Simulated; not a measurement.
## TiAl: single-point calculation

TiAl (2 atoms in the cell), computed with DFT PBE, scalar-relativistic, plane waves, PAW, no spin polarisation.

The structure derives from an entry of the Crystallography Open Database. Figures and captions count atoms from 1; the log counts them from 0 in places.

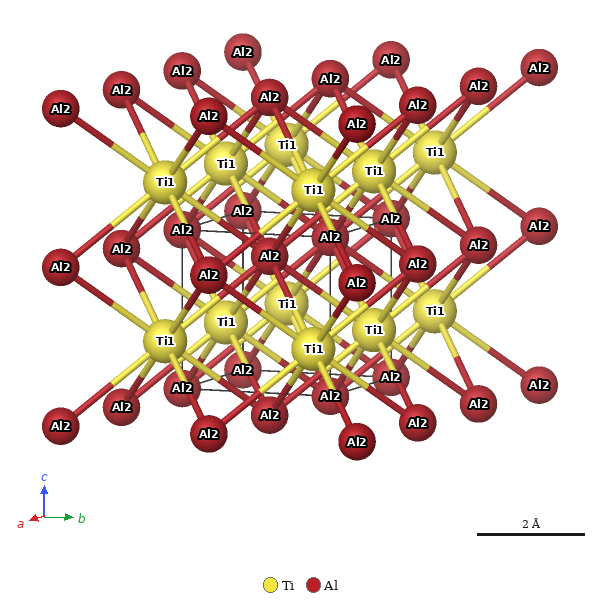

Fig. 1: The structure (ball-and-stick view of the cell of the calculation, repeated 3 × 2 × 2, seen slightly off an axis; atoms are numbered from 1 in the order of the input).

### Summary

```tsv
quantity	value
outcome	converged
space group (tolerance 0.01 Å)	Pm-3m (221)
electrons treated	15
free energy	−3037.3677 eV
Fermi energy	13.685 eV
gap on the k-point mesh	none (metallic)
largest force (length of the vector)	under 0.001 eV/Å
hardware	2 threads of Intel Xeon @ 2.50GHz (Skylake/Cascade Lake), 32 GiB of memory available, shared host
wall time	1.3 s (CPU time 2.2 s)
peak memory	0.4 GiB
```

### Input
```yaml
crystal:
  lattice:
    - [3.018, 0.0, 0.0]
    - [0.0, 3.018, 0.0]
    - [0.0, 0.0, 3.018]
  atoms:
    - { symbol: Ti, position: [0.5, 0.5, 0.5] }
    - { symbol: Al, position: [0.0, 0.0, 0.0] }
basis:
  ecutwfc: 500
  fft_grid_basis: typed
kpoints:
  mp_grid: { grid: [12, 12, 12] }
hamiltonian:
  xc: pbe
scf:
  occupations: { method: gaussian, width: 0.05 }
  n_extra_bands: 6
output:
  forces: true
  stress: false
  eigenvalues: true
  bader: false
  write_density: false
  volumetric_format: npy
  band_densities:
    - { e_range: [-0.25, 0.25] }
    - { e_range: [-1.2, 0.0] }
    - { e_range: [0.0, 1.2] }
    - { e_range: [-9.99, -6.65] }
    - { e_range: [-6.65, -3.32] }
  dos:
    e_range: [-30, 8]
    de: 0.02
    method: { smearing: { sigma: 0.03, scheme: gaussian } }
    projected: { site_lists: { Al: [Al], Ti: [Ti] } }
checkpoint:
  read: start.run
  write: ck
  compress: false
  write_wavefunctions: false
  write_every: 100000
```

Run as:
```bash
dft run input.yaml --threads 2 --pin off --max-ram 4096MiB --backend cpu --events-out ev --progress --plain --runs-dir out
```

### Log
```
scf.n_extra_bands = 6 over 8 filled bands (N_el = 15.0): the run solves 14 bands
Engine: dft, x86_64-unknown-linux-gnu
Pseudopotentials: kind: paw
Pseudopotential: Ti, paw, valence charge 12, recommended cutoff 420 eV (normal), Ti.paw
Pseudopotential: Al, paw, valence charge 3, recommended cutoff 420 eV (normal), Al.paw
Functional definition: PBE
  parameter kappa = 0.804
  parameter beta = 0.06672455060314922
  exchange = pbe_x(kappa = kappa, mu = beta*pi^2/3)
  correlation = pbe_c(beta = beta)
Crystal: 2 atoms, lattice volume = 27.489 Å³
Basis set: ecut = 500 eV, 739 PW (Γ), exchange–correlation on 48×48×48 points (8 copies of the dense FFT grid, shifted against one another)
Bands: 14, of which v1, the nominal top of the filled ones, is band 8 counted from 1 (7 counted from 0)
Symmetry: 48 space group operations
Space group: Pm-3m (ITA 221), of the structure as read, at distance tolerance 3.0e-5 Å
k-points: 84 of 1728
Non-local potential: Ti, projectors of the file, l = 0: 3, l = 1: 2, l = 2: 3, l = 3: 1
Non-local potential: Al, projectors of the file, l = 0: 2, l = 1: 2, l = 2: 1
PAW form: soft (Blöchl's): semilocal exchange-correlation on the pseudo side does not see the compensation charge
PAW one-centre angular grid: Ti, 590 points (default); XC on 64 Gauss nodes
PAW one-centre angular grid: Al, 110 points (default); XC on 64 Gauss nodes
Initial density: read from a saved state, or passed on in memory by an earlier SCF of this step, an earlier step, the calling program or the single point that the run made first
Stability of the state it starts from, as read at its close in the unpolarized treatment: not read negative (Ritz values of 1 − χ₀K, real part plus size of imaginary part, from 0.97 to 2.9, by its mixing steps under the symmetry group of the SCF that read it)
Initial wavefunctions: pseudopotential atomic-orbital guess
Functional: x = pbe(κ = 0.804, μ = 0.2195149727645171), c = pbe(β = 0.06672455060314922)
iter 1 solved again at ethr=4.87e-9 eV; its pass at ethr=3.10e-3 eV (dr2=7.31e-7 eV) is discarded
SCF iter   1: F=—  HF=-3037.367745 eV  |F-HF|=—  |Δ(HF+E_count)|=         —  Δρ=1.87e-7  dr2=4.38e-12  ethr=4.87e-9  ⟨swp⟩=3.0  Hψ=8706  notcnv=0
eigensolver tolerance schedule: the retry pair's looser diagonalisation over-reported the residual by 166917.22 of it (diagonalisation noise at 0.36 of the residual, at the tolerance the schedule requests for it); recorded, not acted on — ethr = c·dr2/N_el stays at c = 1.0e-1
preconditioner: auto → none  [insulator: Δε(μ)=0.066 eV  Ē_g=7.728 eV  σ=0.050 eV  W_gap=0.60  n_scr=6 (ndim 8)  ℏωp=18.7 eV  f_vac=0.000  D(μ)=1.45/eV (n_scr^D=18)  ε∞_Penn≈6.9]
SCF iter   2: F=-3037.367745 eV  HF=-3037.367745 eV  |F-HF|=1.36e-12  |Δ(HF+E_count)|=  7.27e-10  Δρ=1.05e-7  dr2=1.11e-12  ethr=1.00e-12  ⟨swp⟩=3.5  Hψ=3324  notcnv=0
SCF 1 converged in 2 iterations: F = -3037.367745 eV  dr2 = 1.11e-12
  greatest PAW one-centre occupation: 0.999 electrons in one spin orbital (limit 2), on the Ti atom at site 0 (counted from 0), in its partial waves of l = 0
SCF converged after 2 iterations
Free energy (F): -3037.367745 eV
Harris-Foulkes:  -3037.367745 eV  (|F-HF|=1.36e-12)
Internal energy: -3037.365932 eV  (E = F + TS)
E sigma→0 (E₀):  -3037.366838 eV
Entropy (-TS):   -0.001812 eV (-0.906 meV/atom)
Fermi energy:    13.684940 eV
--- Per-component energies (eV) ---
  E_band       = -128.558587
  E_kinetic    = 303.695846
  E_local      = -941.180807  (includes V_loc(G=0)·N_el)
  E_nonlocal   = 20.228246
  E_hartree    = 410.273652
  E_xc         = -140.351820
  E_vxc        = -155.068928  (∫ρ·V_xc dr)
  E_paw        = -1516.670202  (= ΣΔE_a)
  E_vpaw       = -176.780317  (= ΣTr[D̂ρ^β])
  E_aug_tail   = 0.000095  (compensation charges beyond the density's cutoff)
  E_ewald      = -1173.360943
  E_smearing   = -0.001812  (= −TS)
  E_closure    = -0.000000  (closes the sum)
  Σ components = -3037.367745   (vs F -3037.367745, Δ=0.00e0)
--- Forces (eV/Å), atoms counted from 1 ---
  atom   1  Ti     0.00000000    -0.00000000    -0.00000000
  atom   2  Al    -0.00000000     0.00000000    -0.00000000
  max |Σ_I F_I| component: 1.25e-29 eV/Å
--- Band table (eV; the first three rows and the last of 84) ---
  k-point 0: bands = ["-42.8724", "-19.0685", "-19.0685", "-19.0685", "3.7166", "11.8144", "11.8144", "15.8548", "15.8548", "15.8548", "18.9110", "18.9110", "18.9110", "23.3676"]
  k-point 1: bands = ["-42.8703", "-19.0893", "-19.0667", "-19.0667", "3.8436", "11.7730", "11.8751", "15.6273", "15.6273", "15.8720", "18.4334", "19.2199", "19.2199", "23.1572"]
  k-point 2: bands = ["-42.8649", "-19.1456", "-19.0618", "-19.0618", "4.2184", "11.5651", "12.0486", "15.1382", "15.1382", "15.9195", "17.6068", "19.9589", "19.9589", "22.5884"]
  k-point 83: bands = ["-42.7857", "-19.2853", "-19.2853", "-19.2853", "10.0636", "10.0636", "10.0636", "15.2763", "17.0769", "17.0769", "17.0769", "17.1136", "17.1136", "21.4716"]
--- Band densities, each state counted as filled ---
  window                                       electrons  max residual (eV)  cut levels
  e_range: [-0.25, 0.25]                        0.842593             2.8e-5           0
  e_range: [-1.2, 0]                            1.318287             2.0e-6           0
  e_range: [0, 1.2]                             3.261574             6.1e-5           0
  e_range: [-9.99, -6.65]                       0.855324             2.3e-6           0
  e_range: [-6.65, -3.32]                       2.002315             2.2e-6           0
```
